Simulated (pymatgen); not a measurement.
# CsMgPH₁₂O₁₀: X-ray and neutron lines compared

CsMgPH₁₂O₁₀, cubic, space group F4̄3m (No. 216), a = 10.031 Å. Both patterns were computed from this one structure by kinematic theory, for Co Kα radiation (1.7903 Å) and neutrons of 1.5402 Å (nuclear scattering alone). The axis d doesn’t depend on the wavelength, so lines of the same planes stand at the same place.

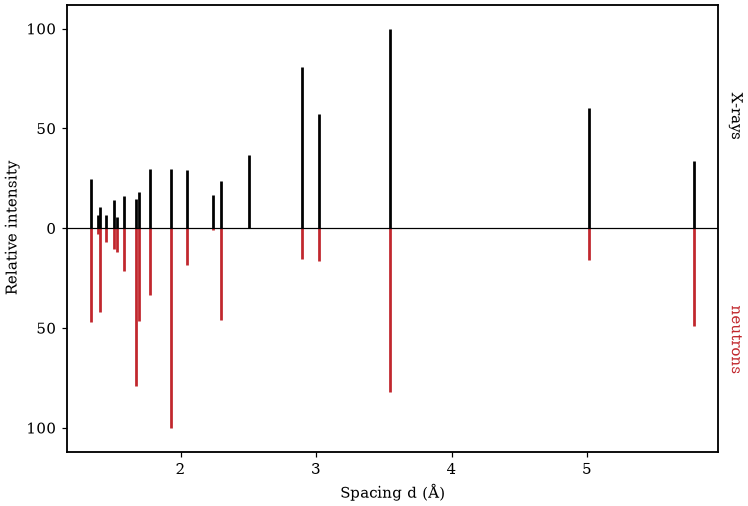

In the range that both cover, (220) (d = 3.546 Å) is the strongest line with X-rays and (511) (d = 1.930 Å) with neutrons. (511) goes from 30 % with X-rays to 100 % with neutrons. (222) goes from 81 % with X-rays to 16 % with neutrons. X-rays scatter from electrons, so Cs with 55 of them outweighs H with 1, and the atoms' scattering falls off towards small d. Neutrons scatter from nuclei, without such a fall-off, and with scattering lengths that have nothing to do with the number of electrons: 5.4 fm for Cs, 5.1 fm for P, 5.4 fm for Mg, 5.8 fm for O and −3.7 fm for H. The negative sign of H means a phase opposite to that of the other nuclei. The X-ray pattern was computed with B factors of 0.3 to 0.9 Å², the neutron pattern with the atoms at rest. Both patterns are scaled to their strongest line in the range shown; lines under about 0.5 % are missing.

What the underlying runs cost (pymatgen, CsMgPH12O10), all on 1 thread of Arm Neoverse N1, shared host:

| run | wall time |
| --- | --- |
| X-ray powder pattern | 3.2 s |
| neutron powder pattern | 3.1 s |
